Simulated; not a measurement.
# AlBH₂ (triplet): one geometry, many settings at distance B1–Al2 = 6.334 Å

What do other methods and options give for AlBH₂ (triplet) at this geometry, and how long do they take?

Program: an electronic-structure code, Gaussian basis. Level of theory: the settings change from run to run. These are calculated values, not measurements.

16 further runs of the same task are left out: 10 that didn't finish, 6 set aside as unsound or not needed.

## 1. The geometry

The geometry derives from a PBE0/def2-TZVP stationary point (not a proven minimum). One bond is set to the value named and the two fragments are kept rigid.

4 atoms, charge 0, spin multiplicity 3.

Atoms are counted from 1 here; the program's logs count them from 0.

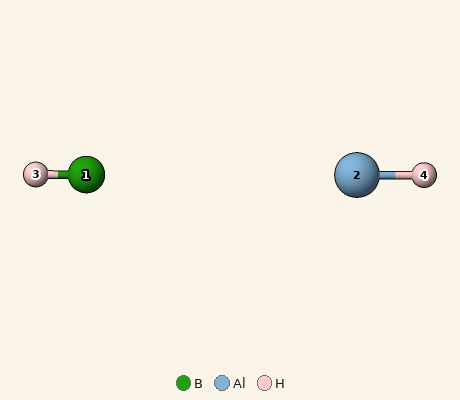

The structure; boron green, aluminium light blue, hydrogen pink; atoms are numbered from 1 in the order of the file.

## 2. CCSDT on UHF/STO-3G

Input file in.yaml:

```yaml
crystal:
  periodic: [false, false, false]
  atoms:
    - {symbol: B, position_ang: [0.000000, 0.000000, 3.263922]}
    - {symbol: Al, position_ang: [0.000000, 0.000000, -3.070078]}
    - {symbol: H, position_ang: [0.000000, 0.000000, 4.447010]}
    - {symbol: H, position_ang: [0.000000, 0.000000, -4.640856]}
basis:
  gaussian: {orbitals: STO-3G, fitting: {mean_field: def2-universal-jkfit}}
magnetization: {spin_polarized: true, initial_magnetization: 2}
correlation: {method: ccsdt, electrons: valence}
accuracy: high
```

Run with:

```console
$ dft run in.yaml --threads 1 --pin off --events-out ev --progress --plain --max-ram 2393MiB
```

Standard output (excerpt; [...] marks lines left out):

```text
Functional definition: HF
  name "HF"
  cite "Fock, Z. Phys. 61, 126 (1930) doi:10.1007/BF01340294"
  parent pbe
[...]
239 factors; integrals over basis functions are off by at most 7.0e-3 eV
[...]
mean field -7190.61168157 eV, -264.2501053262 hartree, gradient 1.2e-8 eV, S^2 2.000512; 5 other end points of the search recorded, 0 dependent functions left out
determinant -7190.61168157 eV, -264.2501053262 hartree, with singles and doubles -7192.32724050 eV, -264.3131509540 hartree
determinant -7187.84793997 eV, -264.1485396954 hartree, with singles and doubles -7189.94760835 eV, -264.2257010853 hartree
6 core orbitals not correlated: weight in the atoms' cores, before any rotation towards them, 1.000 or more for the frozen orbitals, at most 0.000 for the correlated occupied ones
reference -7190.61168157 eV, -264.2501053262 hartree; 5, 3 occupied and 5, 7 virtual orbitals, 239 factors
second order -1.02956010 eV of doubles, -0.00000000 eV of singles
cycle   1  -1.42033627 eV  change   -3.9e-1 eV  update   6.5e-2
[...]
cycle  21  -1.72285708 eV  change  -4.5e-10 eV  update  7.8e-10
Total energy: -7192.33453865 eV, -264.3134191559 hartree
```

Wall time 0.75 s (1 thread of Arm Neoverse V2, shared host).

From the report: ⟨S²⟩ of the determinant 2.001 (pure triplet: 2.00); correlation -1.7229 eV; T1 0.010; largest double amplitude 0.10.

## 3. NEVPT2(4,3)/STO-3G

Input file in.yaml:

```yaml
crystal:
  periodic: [false, false, false]
  atoms:
    - {symbol: B, position_ang: [0.000000, 0.000000, 3.263922]}
    - {symbol: Al, position_ang: [0.000000, 0.000000, -3.070078]}
    - {symbol: H, position_ang: [0.000000, 0.000000, 4.447010]}
    - {symbol: H, position_ang: [0.000000, 0.000000, -4.640856]}
basis:
  gaussian: {orbitals: STO-3G, point_charges: [{charge: -1.00, position_ang: [3.756, 0.723, 0.358]}]}
magnetization: {spin_polarized: false, initial_magnetization: 2}
correlation: {method: sc_nevpt2, electrons: all, active_space: {window: {electrons: 4, orbitals: 3}, states: [{multiplicity: 3, weights: [0.5, 0.5]}]}}
```

Launched as before.

Standard output (excerpt; [...] marks lines left out):

```text
Functional definition: HF
  name "HF"
  cite "Fock, Z. Phys. 61, 126 (1930) doi:10.1007/BF01340294"
  parent pbe
[...]
221 factors; integrals over basis functions are off by at most 2.8e-8 eV
[...]
mean field -7190.73115462 eV, -264.2544958796 hartree, gradient 1.2e-6 eV, S^2 2.000000; 6 other end points of the search recorded, 0 dependent functions left out
reference -7190.73115462 eV, -264.2544958796 hartree; 11, 9 occupied and 5, 7 virtual orbitals, 221 factors
state -7190.58897403 eV, -264.2492708394 hartree
state -7182.34240130 eV, -263.9462148814 hartree
state -7190.58897403 eV, -264.2492708394 hartree; corrected -7191.84150073 eV, -264.2953003466 hartree
state -7182.34240130 eV, -263.9462148814 hartree; corrected -7183.70593910 eV, -263.9963239710 hartree
Total energy: -7187.77371991 eV, -264.1458121588 hartree
```

Wall time 0.18 s (1 thread of Arm Neoverse V2, shared host).

From the report: 9 determinants; active occupations (of the averaged states) 1.50, 1.50, 1.00.

## 4. CCSDT(Q)/B on ROHF/6-31G

Input file in.yaml:

```yaml
crystal:
  periodic: [false, false, false]
  atoms:
    - {symbol: B, position_ang: [0.000000, 0.000000, 3.263922]}
    - {symbol: Al, position_ang: [0.000000, 0.000000, -3.070078]}
    - {symbol: H, position_ang: [0.000000, 0.000000, 4.447010]}
    - {symbol: H, position_ang: [0.000000, 0.000000, -4.640856]}
basis:
  gaussian: {orbitals: 6-31G}
magnetization: {spin_polarized: false, initial_magnetization: 2}
correlation: {method: ccsdt_q_b, electrons: outside_noble_gas}
```

Launched as before.

Standard output (excerpt; [...] marks lines left out):

```text
Functional definition: HF
  name "HF"
  cite "Fock, Z. Phys. 61, 126 (1930) doi:10.1007/BF01340294"
  parent pbe
[...]
528 factors; integrals over basis functions are off by at most 1.1e-7 eV
[...]
mean field -7279.71971787 eV, -267.5247652605 hartree, gradient 2.8e-6 eV, S^2 2.000000; 6 other end points of the search recorded, 0 dependent functions left out
[...]
determinant -7279.71971787 eV, -267.5247652605 hartree, with singles and doubles -7281.83772216 eV, -267.6026004823 hartree
determinant -7278.83901627 eV, -267.4924000735 hartree, with singles and doubles -7281.24354707 eV, -267.5807649509 hartree
6 core orbitals not correlated: weight in the atoms' cores, before any rotation towards them, 1.000 or more for the frozen orbitals, at most 0.000 for the correlated occupied ones
reference -7279.71971787 eV, -267.5247652605 hartree; 5, 3 occupied and 15, 17 virtual orbitals, 528 factors
second order -1.38184858 eV of doubles, -0.00419959 eV of singles
cycle   1  -1.82605268 eV  change   -4.4e-1 eV  update   7.2e-2
[...]
cycle  24  -2.14243146 eV  change   -3.2e-8 eV  update   7.7e-7
perturbative correction -0.00115532 eV, -0.0000424573 hartree
Total energy: -7281.86330466 eV, -267.6035406219 hartree
```

It took 2.9 s on 1 thread of Arm Neoverse V2, shared host.

From the report: correlation -2.1436 eV; T1 0.013; largest double amplitude 0.10.

## 5. NEVPT4(SD)(4,7)/6-31G

Edit in.yaml of step 4 so:

```diff
@@ -10,2 +10,2 @@
 magnetization: {spin_polarized: false, initial_magnetization: 2}
-correlation: {method: ccsdt_q_b, electrons: outside_noble_gas}
+correlation: {method: fic_nevpt4_sd, electrons: outside_noble_gas, active_space: {window: {electrons: 4, orbitals: 7}, states: [{multiplicity: 3, weights: [1, 1]}]}}
```

Same command.

Standard output (excerpt; [...] marks lines left out):

```text
Functional definition: HF
  name "HF"
  cite "Fock, Z. Phys. 61, 126 (1930) doi:10.1007/BF01340294"
  parent pbe
[...]
528 factors; integrals over basis functions are off by at most 1.1e-7 eV
[...]
mean field -7279.71971787 eV, -267.5247652605 hartree, gradient 2.8e-6 eV, S^2 2.000000; 6 other end points of the search recorded, 0 dependent functions left out
reference -7279.71971787 eV, -267.5247652605 hartree; 11, 9 occupied and 15, 17 virtual orbitals, 528 factors
state -7280.38998753 eV, -267.5493972161 hartree
state -7280.38998753 eV, -267.5493972161 hartree
state -7280.38998753 eV, -267.5493972161 hartree; corrected -7281.79146704 eV, -267.6009006380 hartree
state -7280.38998753 eV, -267.5493972161 hartree; corrected -7281.79146704 eV, -267.6009006380 hartree
Total energy: -7281.79146704 eV, -267.6009006380 hartree
```

Run time: 1.8 s. Hardware: 1 thread of Arm Neoverse V2, shared host.

From the report: 108 determinants; active occupations (of the averaged states) 1.90, 1.00, 0.50, 0.50, 0.05, 0.05, 0.01.

## 6. HF/6-31G

Edit in.yaml of step 5 so:

```diff
@@ -10,2 +10,3 @@
 magnetization: {spin_polarized: false, initial_magnetization: 2}
-correlation: {method: fic_nevpt4_sd, electrons: outside_noble_gas, active_space: {window: {electrons: 4, orbitals: 7}, states: [{multiplicity: 3, weights: [1, 1]}]}}
+hamiltonian: {xc: hf}
+output: {orbitals: {seedname: orbitals}}
```

The command is unchanged.

Standard output:

```text
Functional definition: HF
  name "HF"
  cite "Fock, Z. Phys. 61, 126 (1930) doi:10.1007/BF01340294"
  parent pbe
  exchange = exact_x
  correlation = 0
328 factors; integrals over basis functions are off by at most 2.6e-4 eV
mean field evaluation 1: about -7272.1043 eV, gradient 1.4e1 eV
mean field evaluation 2: about -7272.1214 eV, gradient 1.4e1 eV
mean field evaluation 4: about -7271.7353 eV, gradient 1.8e1 eV
mean field evaluation 8: about -7272.3208 eV, gradient 1.4e1 eV
mean field evaluation 16: about -7278.8390 eV, gradient 1.2e-5 eV
mean field evaluation 32: about -7278.8279 eV, gradient 1.3e0 eV
mean field evaluation 64: about -7272.9346 eV, gradient 2.0e0 eV
mean field -7279.71967805 eV, -267.5247637971 hartree, gradient 2.6e-5 eV, S^2 2.000000; 1 other end points of the search recorded, 0 dependent functions left out
reference -7279.71967805 eV, -267.5247637971 hartree; 11, 9 occupied and 15, 17 virtual orbitals, 328 factors
Total energy: -7279.71967805 eV, -267.5247637971 hartree
```

It took 0.21 s on 1 thread of Arm Neoverse V2, shared host.

## 7. CASCI(8,7)/6-31G

Edit in.yaml of step 6 so:

```diff
@@ -10,3 +10,2 @@
 magnetization: {spin_polarized: false, initial_magnetization: 2}
-hamiltonian: {xc: hf}
-output: {orbitals: {seedname: orbitals}}
+correlation: {active_space: {window: {electrons: 8, orbitals: 7}, fixed_orbitals: true}}
```

Launched as before.

Standard output:

```text
Functional definition: HF
  name "HF"
  cite "Fock, Z. Phys. 61, 126 (1930) doi:10.1007/BF01340294"
  parent pbe
  exchange = exact_x
  correlation = 0
328 factors; integrals over basis functions are off by at most 2.6e-4 eV
mean field evaluation 1: about -7272.1043 eV, gradient 1.4e1 eV
mean field evaluation 2: about -7272.1214 eV, gradient 1.4e1 eV
mean field evaluation 4: about -7271.7353 eV, gradient 1.8e1 eV
mean field evaluation 8: about -7272.3208 eV, gradient 1.4e1 eV
mean field evaluation 16: about -7278.8390 eV, gradient 6.1e-6 eV
mean field evaluation 32: about -7279.7197 eV, gradient 1.2e-6 eV
mean field evaluation 64: about -7279.7197 eV, gradient 2.8e-6 eV
mean field evaluation 96: about -7277.2856 eV, gradient 9.0e0 eV
mean field evaluation 128: about -7278.7262 eV, gradient 2.6e0 eV
mean field -7279.71967805 eV, -267.5247637971 hartree, gradient 1.5e-6 eV, S^2 2.000000; 6 other end points of the search recorded, 0 dependent functions left out
reference -7279.71967805 eV, -267.5247637971 hartree; 11, 9 occupied and 15, 17 virtual orbitals, 328 factors
state -7280.00598653 eV, -267.5352854397 hartree
Total energy: -7280.00598653 eV, -267.5352854397 hartree
```

It took 0.3 s on 1 thread of Arm Neoverse V2, shared host.

From the report: 304 determinants; active occupations 2.00, 2.00, 1.95, 1.00, 1.00, 0.03, 0.03.

## 8. MRCISD+Q(relaxed)(8,5)/6-31G*

Edit in.yaml of step 7 so:

```diff
@@ -8,4 +8,4 @@
 basis:
-  gaussian: {orbitals: 6-31G}
+  gaussian: {orbitals: "6-31G*"}
 magnetization: {spin_polarized: false, initial_magnetization: 2}
-correlation: {active_space: {window: {electrons: 8, orbitals: 7}, fixed_orbitals: true}}
+correlation: {method: fic_mrcisd_q_relaxed, electrons: outside_noble_gas, active_space: {window: {electrons: 8, orbitals: 5}}}
```

Launched as before.

Standard output (excerpt; [...] marks lines left out):

```text
Functional definition: HF
  name "HF"
  cite "Fock, Z. Phys. 61, 126 (1930) doi:10.1007/BF01340294"
  parent pbe
[...]
368 factors; integrals over basis functions are off by at most 7.0e-4 eV
[...]
mean field -7280.20197341 eV, -267.5424878247 hartree, gradient 2.2e-6 eV, S^2 2.000000; 6 other end points of the search recorded, 0 dependent functions left out
reference -7280.20197341 eV, -267.5424878247 hartree; 11, 9 occupied and 27, 29 virtual orbitals, 368 factors
state -7280.20197341 eV, -267.5424878247 hartree
contracted CI cycle   1: correlation 0.00000000 eV, 0.0000000000 hartree, residual 1.11e1 eV
contracted CI cycle   2: correlation -2.60713912 eV, -0.0958105954 hartree, residual 2.24e0 eV
contracted CI cycle   3: correlation -2.74252460 eV, -0.1007859202 hartree, residual 9.06e-1 eV
contracted CI cycle   4: correlation -2.76518870 eV, -0.1016188106 hartree, residual 3.43e-1 eV
[...]
contracted CI cycle   4: correlation -2.98225361 eV, -0.1095957988 hartree, residual 5.55e-1 eV
contracted CI cycle   5: correlation -2.99141148 eV, -0.1099323444 hartree, residual 2.30e-1 eV
contracted CI cycle   6: correlation -2.99306621 eV, -0.1099931546 hartree, residual 8.57e-2 eV
contracted CI cycle   7: correlation -2.99329294 eV, -0.1100014865 hartree, residual 3.16e-2 eV
contracted CI cycle   8: correlation -2.99331993 eV, -0.1100024783 hartree, residual 1.42e-2 eV
contracted CI cycle   9: correlation -2.99332522 eV, -0.1100026728 hartree, residual 3.95e-3 eV
contracted CI cycle  10: correlation -2.99332559 eV, -0.1100026865 hartree, residual 9.13e-4 eV
contracted CI cycle  11: correlation -2.99332561 eV, -0.1100026873 hartree, residual 2.59e-4 eV
state -7279.35388589 eV, -267.5113211833 hartree; corrected -7282.65596792 eV, -267.6326704595 hartree
state -7280.20197341 eV, -267.5424878247 hartree; corrected -7283.22463769 eV, -267.6535686882 hartree
Total energy: -7283.22463769 eV, -267.6535686882 hartree
```

Run time: 1.1 s. Hardware: 1 thread of Arm Neoverse V2, shared host.

From the report: 8 determinants; active occupations 2.00, 2.00, 2.00, 1.00, 1.00.

## 9. BCCD(T) on ROHF/cc-pVDZ

Edit in.yaml of step 8 so:

```diff
@@ -8,4 +8,5 @@
 basis:
-  gaussian: {orbitals: "6-31G*"}
+  gaussian: {orbitals: cc-pVDZ, fitting: {mean_field: def2-universal-jkfit}, point_charges: [{charge: -0.50, position_ang: [3.439, 0.676, 0.803]}]}
 magnetization: {spin_polarized: false, initial_magnetization: 2}
-correlation: {method: fic_mrcisd_q_relaxed, electrons: outside_noble_gas, active_space: {window: {electrons: 8, orbitals: 5}}}
+correlation: {method: bccd_t, electrons: outside_noble_gas}
+output: {forces: true}
```

The command is unchanged.

Standard output (excerpt; [...] marks lines left out):

```text
Functional definition: HF
  name "HF"
  cite "Fock, Z. Phys. 61, 126 (1930) doi:10.1007/BF01340294"
  parent pbe
[...]
239 factors; integrals over basis functions are off by at most 4.2e-1 eV
[...]
mean field -7280.76467821 eV, -267.5631668447 hartree, gradient 3.4e-6 eV, S^2 2.000000; 13 other end points of the search recorded, 0 dependent functions left out
[...]
determinant -7280.76467821 eV, -267.5631668447 hartree, with singles and doubles -7284.28155756 eV, -267.6924097770 hartree
determinant -7280.69679454 eV, -267.5606721657 hartree, with singles and doubles -7284.21516408 eV, -267.6899698615 hartree
determinant -7279.97360007 eV, -267.5340952593 hartree, with singles and doubles -7283.71204528 eV, -267.6714805868 hartree
determinant -7279.91829707 eV, -267.5320629115 hartree, with singles and doubles -7283.65923432 eV, -267.6695398198 hartree
[...]
6 core orbitals not correlated: weight in the atoms' cores, before any rotation towards them, 1.000 or more for the frozen orbitals, at most 0.000 for the correlated occupied ones
reference -7280.76467821 eV, -267.5631668447 hartree; 5, 3 occupied and 31, 33 virtual orbitals, 239 factors
second order -2.50103548 eV of doubles, -0.02111363 eV of singles
cycle   1  -3.51838251 eV  change   -5.9e-4 eV  update   2.8e-3
[...]
cycle  16  -3.51705770 eV  change    7.7e-9 eV  update   3.3e-8
perturbative correction -0.04891430 eV, -0.0017975675 hartree
[...]
Total energy: -7284.33065021 eV, -267.6942138987 hartree
Atom 0 at     0.000000     0.000000     3.263922 Å, force    -0.030054    -0.005908    -0.759089 eV/Å
Atom 1 at     0.000000     0.000000    -3.070078 Å, force    -0.078053    -0.015343     1.225453 eV/Å
Atom 2 at     0.000000     0.000000     4.447010 Å, force     0.045596     0.008963     0.730935 eV/Å
Atom 3 at     0.000000     0.000000    -4.640856 Å, force     0.060895     0.011970    -1.215616 eV/Å
Dipole moment:     0.116966     0.022992     0.031058 e Å
```

Run time: 4.8 s. Hardware: 1 thread of Arm Neoverse V2, shared host.

From the report: correlation -3.5660 eV; largest double amplitude 0.10.

## 10. BCCD(T) on UHF/def2-SVP

Input file in.yaml:

```yaml
crystal:
  periodic: [false, false, false]
  atoms:
    - {symbol: B, position_ang: [0.000000, 0.000000, 3.263922]}
    - {symbol: Al, position_ang: [0.000000, 0.000000, -3.070078]}
    - {symbol: H, position_ang: [0.000000, 0.000000, 4.447010]}
    - {symbol: H, position_ang: [0.000000, 0.000000, -4.640856]}
basis:
  gaussian: {orbitals: def2-SVP}
magnetization: {spin_polarized: true, initial_magnetization: 2}
hamiltonian: {pseudopotentials: {relativity: none}}
correlation: {method: bccd_t, electrons: outside_noble_gas, diis_vectors: 2}
scf: {lower_state_search: light}
output: {forces: true}
```

Same command.

Standard output (excerpt; [...] marks lines left out):

```text
Functional definition: HF
  name "HF"
  cite "Fock, Z. Phys. 61, 126 (1930) doi:10.1007/BF01340294"
  parent pbe
[...]
408 factors; integrals over basis functions are off by at most 1.1e-3 eV
[...]
mean field -7277.98249826 eV, -267.4609236175 hartree, gradient 1.2e-6 eV, S^2 2.134939; 26 other end points of the search recorded, 0 dependent functions left out
determinant -7277.98249826 eV, -267.4609236175 hartree, with singles and doubles -7281.32990222 eV, -267.5839384441 hartree
determinant -7277.98234631 eV, -267.4609180334 hartree, with singles and doubles -7281.32993508 eV, -267.5839396516 hartree
determinant -7277.28715683 eV, -267.4353702911 hartree, with singles and doubles -7280.61688603 eV, -267.5577355821 hartree
determinant -7277.09489241 eV, -267.4283047041 hartree, with singles and doubles -7280.68177219 eV, -267.5601201045 hartree
[...]
6 core orbitals not correlated: weight in the atoms' cores, before any rotation towards them, 1.000 or more for the frozen orbitals, at most 0.000 for the correlated occupied ones
reference -7277.98234631 eV, -267.4609180334 hartree; 5, 3 occupied and 31, 33 virtual orbitals, 408 factors
second order -2.36319043 eV of doubles, -0.00000000 eV of singles
cycle   1  -3.37569896 eV  change   -2.4e-2 eV  update   1.6e-2
[...]
cycle  17  -3.35154442 eV  change   -7.5e-7 eV  update   7.2e-7
perturbative correction -0.04684365 eV, -0.0017214723 hartree
[...]
Total energy: -7281.38073438 eV, -267.5858064912 hartree
Atom 0 at     0.000000     0.000000     3.263922 Å, force     0.000000    -0.000000    -0.596207 eV/Å
Atom 1 at     0.000000     0.000000    -3.070078 Å, force     0.000000    -0.000000     0.940024 eV/Å
Atom 2 at     0.000000     0.000000     4.447010 Å, force     0.000000     0.000000     0.595575 eV/Å
Atom 3 at     0.000000     0.000000    -4.640856 Å, force    -0.000000     0.000000    -0.939391 eV/Å
Dipole moment:    -0.000000     0.000000    -0.004430 e Å
```

Run time: 10 s. Hardware: 1 thread of Arm Neoverse V2, shared host.

From the report: ⟨S²⟩ of the determinant 2.134 (pure triplet: 2.00); correlation -3.3984 eV; largest double amplitude 0.11.

## 11. The runs in one table

Where basis and cores are those of an earlier FCI/6-31G run (-7281.8638 eV), and the state is the same kind, the miss against it is given.

```csv
level,correlated,functions,energy (eV),from FCI (meV),time
CCSDT on UHF/STO-3G,valence,16,-7192.3345,,0.75 s
"NEVPT2(4,3)/STO-3G (mean of several states, beside a point charge)",all,16,-7187.7737,,0.18 s
CCSDT(Q)/B on ROHF/6-31G,outside noble gas,26,-7281.8633,0.5,2.9 s
"NEVPT4(SD)(4,7)/6-31G (mean of several states)",outside noble gas,26,-7281.7915,,1.8 s
HF/6-31G,,26,-7279.7197,2144.1,0.21 s
"CASCI(8,7)/6-31G",,26,-7280.0060,1857.8,0.3 s
"MRCISD+Q(relaxed)(8,5)/6-31G*",outside noble gas,38,-7283.2246,,1.1 s
BCCD(T) on ROHF/cc-pVDZ (beside a point charge),outside noble gas,42,-7284.3307,,4.8 s
BCCD(T) on UHF/def2-SVP,outside noble gas,42,-7281.3807,,10 s
```

## 12. Results

| quantity | value |
| --- | --- |
| runs | 9 |
| quickest | NEVPT2(4,3)/STO-3G (mean of several states, beside a point charge), 0.18 s |
| slowest | BCCD(T) on UHF/def2-SVP, 10 s |

**Reading.** Total energies in different bases, with other cores or another treatment of relativity can't be set against each other. BCCD(T) on UHF/def2-SVP took 56 times as long as NEVPT2(4,3)/STO-3G (mean of several states, beside a point charge); the jobs differ in more than the method. Hartree-Fock, CASSCF and CASCI lack dynamic correlation by design.
